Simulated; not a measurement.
**Geometry relaxation, with input and output: SiH₄O**

SiH₄O, computed with RKS PBE0-D4/def2-TZVP.

Figures and captions count atoms from 1; the log counts them from 0 in places.

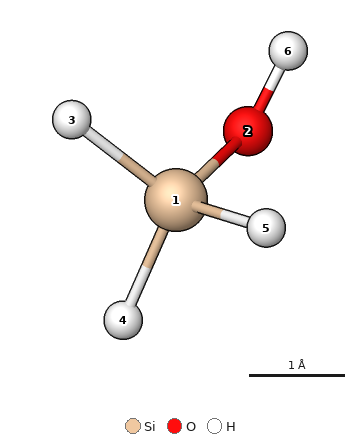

The starting structure (ball-and-stick view, seen at a tilt; atoms are numbered from 1 in the order of the input). Bond lengths as drawn: H–O 0.96 Å, H–Si 1.48 to 1.49 Å and O–Si 1.65 Å.

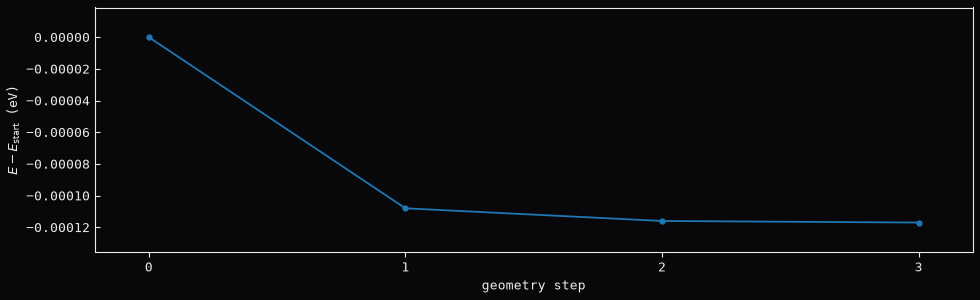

Progress of the relaxation, step by step (the first geometry is step 0 here and step 1 in the log). Over 3 geometry steps the energy falls by next to nothing (0.0 eV). The largest force component goes from 0.063 to 0.0033 eV/Å. No atom moves by more than 0.005 Å after the best rigid fit.

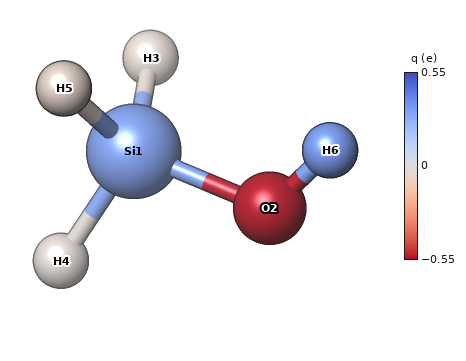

Mulliken charges, as the colour of each atom (ball-and-stick view, seen at a tilt; atoms are numbered from 1 in the order of the input; Mulliken charges depend strongly on the basis). By element: Si +0.33, O −0.53 and H −0.05 to +0.32 e.

The input and output of the run follow.

**Input**
```yaml
crystal:
  periodic: [false, false, false]
  atoms:
    - {symbol: Si, position_ang: [0.158109, -0.049263, 1.526680]}
    - {symbol: O, position_ang: [0.881417, 0.203916, 2.985749]}
    - {symbol: H, position_ang: [-0.890218, 0.970437, 1.249808]}
    - {symbol: H, position_ang: [1.240918, 0.055521, 0.520614]}
    - {symbol: H, position_ang: [-0.472933, -1.395266, 1.453198]}
    - {symbol: H, position_ang: [0.331178, 0.177893, 3.769005]}
basis:
  gaussian: {orbitals: def2-TZVP}
hamiltonian: {xc: pbe0, dispersion: d4}
relax: {f_tol: 0.005, max_steps: 200}
```

Command:
```bash
dft run in.yaml --threads 4 --pin off --events-out ev --progress --plain --max-ram 9574MiB
```

**What the program printed**
```
Functional definition: PBE0
  name "PBE0"
  cite "Adamo & Barone, J. Chem. Phys. 110, 6158 (1999) doi:10.1063/1.478522"
  cite "Perdew, Burke & Ernzerhof, Phys. Rev. Lett. 77, 3865 (1996) doi:10.1103/PhysRevLett.77.3865"
  parent pbe
  parameter a = 0.25
  parameter kappa = 0.804
  parameter beta = 0.06672455060314922
  exchange = (1 - a)*pbe_x(kappa = kappa, mu = beta*pi^2/3) + a*exact_x
  correlation = pbe_c(beta = beta)
595 factors; their error is unknown
mean field evaluation 1: about -9982.2149 eV, gradient 5.0e1 eV
mean field evaluation 2: about -9974.5020 eV, gradient 8.2e1 eV
mean field evaluation 4: about -9986.1925 eV, gradient 1.1e0 eV
mean field evaluation 8: about -9986.2331 eV, gradient 1.8e-1 eV
mean field -9986.23317362 eV, -366.9873002186 hartree, gradient 4.1e-5 eV, S^2 0.000000; 0 other end points of the search recorded, 0 dependent functions left out
the calculation of the forces begins
reference -9986.23319900 eV, -366.9873011513 hartree; 13, 13 occupied and 79, 79 virtual orbitals, 595 factors
relax step   1: F+E_penalty+E_count = -9986.28617018 eV  Δ(F+E_penalty+E_count) = +0.000e0 eV  max|allowed force component| = 6.337e-2 eV/Å  Δτ_max = 0.0000 Å  (23 SCF iters, accepted)
these checks for a lower state are left out or cut short: starts, cluster_reference, orbital_swaps, neighbouring_geometries, increment
595 factors; their error is unknown
mean field evaluation 16: about -9986.1953 eV, gradient 2.3e-1 eV
mean field -9986.23327996 eV, -366.9873041266 hartree, gradient 1.1e-5 eV, S^2 0.000000; 0 other end points of the search recorded, 0 dependent functions left out
the calculation of the forces begins
reference -9986.23330533 eV, -366.9873050590 hartree; 13, 13 occupied and 79, 79 virtual orbitals, 595 factors
relax step   2: F+E_penalty+E_count = -9986.28627773 eV  Δ(F+E_penalty+E_count) = -1.075e-4 eV  max|allowed force component| = 8.044e-3 eV/Å  Δτ_max = 0.0030 Å  (21 SCF iters, accepted)
these checks for a lower state are left out or cut short: starts, cluster_reference, orbital_swaps, neighbouring_geometries, increment
595 factors; their error is unknown
mean field -9986.23328806 eV, -366.9873044241 hartree, gradient 6.2e-5 eV, S^2 0.000000; 0 other end points of the search recorded, 0 dependent functions left out
the calculation of the forces begins
reference -9986.23331343 eV, -366.9873053565 hartree; 13, 13 occupied and 79, 79 virtual orbitals, 595 factors
relax step   3: F+E_penalty+E_count = -9986.28628599 eV  Δ(F+E_penalty+E_count) = -8.268e-6 eV  max|allowed force component| = 5.160e-3 eV/Å  Δτ_max = 0.0009 Å  (17 SCF iters, accepted)
these checks for a lower state are left out or cut short: starts, cluster_reference, orbital_swaps, neighbouring_geometries, increment
595 factors; their error is unknown
mean field -9986.23328834 eV, -366.9873044345 hartree, gradient 1.8e-5 eV, S^2 0.000000; 0 other end points of the search recorded, 0 dependent functions left out
the calculation of the forces begins
reference -9986.23331371 eV, -366.9873053668 hartree; 13, 13 occupied and 79, 79 virtual orbitals, 595 factors
relax step   4: F+E_penalty+E_count = -9986.28628714 eV  Δ(F+E_penalty+E_count) = -1.147e-6 eV  max|allowed force component| = 3.324e-3 eV/Å  Δτ_max = 0.0011 Å  (20 SCF iters, accepted)
595 factors; their error is unknown
mean field evaluation 32: about -9986.1953 eV, gradient 1.7e-1 eV
mean field -9986.23328834 eV, -366.9873044345 hartree, gradient 1.8e-5 eV, S^2 0.000000; 1 other end points of the search recorded, 0 dependent functions left out
the calculation of the forces begins
reference -9986.23331371 eV, -366.9873053668 hartree; 13, 13 occupied and 79, 79 virtual orbitals, 595 factors
Total energy: -9986.28631251 eV, -366.9892530368 hartree
Atom 0 at     0.160915    -0.048366     1.527170 Å, force     0.000439     0.000104     0.000069 eV/Å
Atom 1 at     0.881598     0.205095     2.987222 Å, force    -0.002217    -0.000066     0.002898 eV/Å
Atom 2 at    -0.890348     0.968757     1.249196 Å, force    -0.000213     0.000221     0.000067 eV/Å
Atom 3 at     1.239664     0.054759     0.518489 Å, force     0.000056     0.000004     0.000080 eV/Å
Atom 4 at    -0.473504    -1.393367     1.453385 Å, force    -0.000130    -0.000231     0.000209 eV/Å
Atom 5 at     0.330147     0.176361     3.769591 Å, force     0.002066    -0.000032    -0.003324 eV/Å
Dipole moment:    -0.235843    -0.028100     0.152783 e Å
```

**Trajectory as extended XYZ (Å, eV, eV/Å), 4 frames, from step=1 to step=4**
```
6
Properties=species:S:1:pos:R:3:forces:R:3 step=1 energy=-9986.28617
Si    0.1581   -0.0493    1.5267    0.0634   0.0124  -0.0025
O     0.8814    0.2039    2.9857   -0.0118  -0.0011   0.0062
H    -0.8902    0.9704    1.2498   -0.0133  -0.0037  -0.0034
H     1.2409    0.0555    0.5206   -0.0257  -0.0052   0.0040
H    -0.4729   -1.3953    1.4532   -0.0132  -0.0020  -0.0040
H     0.3312    0.1779    3.7690    0.0007  -0.0004  -0.0002
6
Properties=species:S:1:pos:R:3:forces:R:3 step=2 energy=-9986.28628
Si    0.1610   -0.0486    1.5269    0.0080   0.0019   0.0071
O     0.8817    0.2043    2.9873   -0.0017  -0.0004  -0.0069
H    -0.8909    0.9678    1.2499    0.0003   0.0051  -0.0020
H     1.2406    0.0550    0.5185   -0.0071  -0.0008   0.0042
H    -0.4742   -1.3929    1.4528    0.0016  -0.0051  -0.0009
H     0.3303    0.1776    3.7697   -0.0011  -0.0007  -0.0016
6
Properties=species:S:1:pos:R:3:forces:R:3 step=3 energy=-9986.28629
Si    0.1609   -0.0486    1.5271    0.0022   0.0009   0.0052
O     0.8817    0.2044    2.9873   -0.0014  -0.0003  -0.0043
H    -0.8905    0.9686    1.2496    0.0002   0.0004   0.0000
H     1.2398    0.0549    0.5187   -0.0003  -0.0001  -0.0004
H    -0.4736   -1.3935    1.4527    0.0002  -0.0003   0.0003
H     0.3303    0.1774    3.7697   -0.0009  -0.0006  -0.0008
6
Properties=species:S:1:pos:R:3:forces:R:3 step=4 energy=-9986.28629
Si    0.1609   -0.0484    1.5272    0.0004   0.0001   0.0001
O     0.8816    0.2051    2.9872   -0.0022  -0.0001   0.0029
H    -0.8903    0.9688    1.2492   -0.0002   0.0002   0.0001
H     1.2397    0.0548    0.5185    0.0001   0.0000   0.0001
H    -0.4735   -1.3934    1.4534   -0.0001  -0.0002   0.0002
H     0.3301    0.1764    3.7696    0.0021   0.0000  -0.0033
```

**Key numbers**

| quantity | value |
| --- | --- |
| outcome | converged |
| total energy | −9986.2863 eV |
| mean-field energy | −9986.2333 eV |
| dispersion energy | −0.0530 eV |
| SCF solution under orbital rotations | stable |
| largest force (length of the vector) at the end | 0.004 eV/Å |
| dipole moment | 1.36 D |
| hardware | 4 threads of Arm Neoverse N1, 23 GiB of memory available, shared host |
| wall time | 3.7 s (CPU time 12 s) |
| peak memory | 0.51 GiB |
